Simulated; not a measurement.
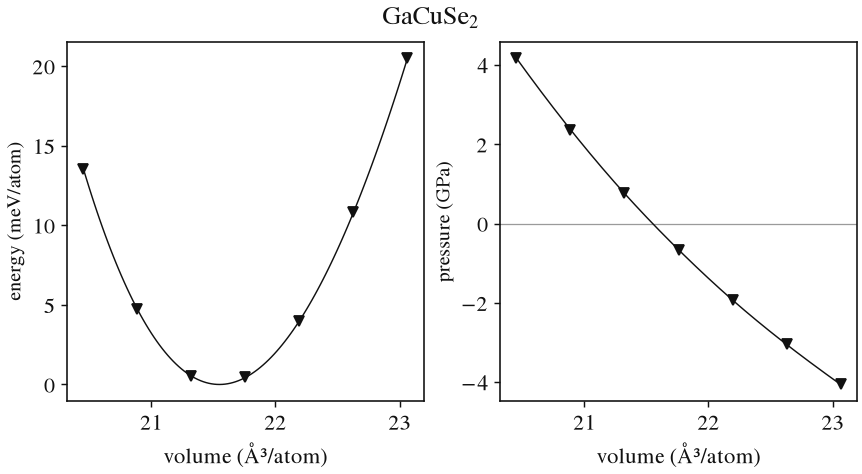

The picture above shows the energy and pressure against volume for GaCuSe₂, space group I-42d (No. 122).

The given structure:
```yaml
crystal:
  lattice:
    - [-2.80955, 2.80955, 5.51300]
    - [2.80955, -2.80955, 5.51300]
    - [2.80955, 2.80955, -5.51300]
  atoms:
    - { symbol: Se, position: [0.12562, 0.62500, 0.00062] }
    - { symbol: Se, position: [0.87500, 0.87438, 0.49938] }
    - { symbol: Se, position: [0.62438, 0.12500, 0.99938] }
    - { symbol: Se, position: [0.37500, 0.37562, 0.50062] }
    - { symbol: Ga, position: [0.25000, 0.75000, 0.50000] }
    - { symbol: Ga, position: [0.50000, 0.50000, 0.00000] }
    - { symbol: Cu, position: [0.75000, 0.25000, 0.50000] }
    - { symbol: Cu, position: [0.00000, 0.00000, 0.00000] }
```

Computed with an electronic-structure code: all-electron LAPW DFT, no spin polarisation; energies at scaled volumes of the given cell, shape and fractions fixed, counted from the fit's minimum, third-order Birch-Murnaghan fit. Level: PBEsol.

| setting | value |
| --- | --- |
| k mesh | 7×7×7 |
| occupations | Fermi–Dirac |
| smearing width | 0.05 eV |
| potentials | all electron LAPW, scalar relativistic |
| program settings | basis error eV/atom 0.001 |

> How stiff is the solid, and where is its volume at rest?

A third-order Birch–Murnaghan fit gives V0 = 21.55 Å³/atom, B0 = 70.4 GPa and B′ = 4.8.

> What does the pressure do across the range?

It falls from 4.17 GPa at volume 20.45 Å³/atom to −4.06 GPa at 23.06 Å³/atom, and changes sign near 21.56 Å³/atom.

Note: shape and atomic fractions are frozen while scaling, which makes layered, chain and framework solids too stiff.

The PBEsol equation of state behind this (8 atoms in its input) took 8.3 min of wall time on 4 threads of Intel Xeon 6975P-C (Granite Rapids). The host was shared, so the time is rough. The program was a development build.
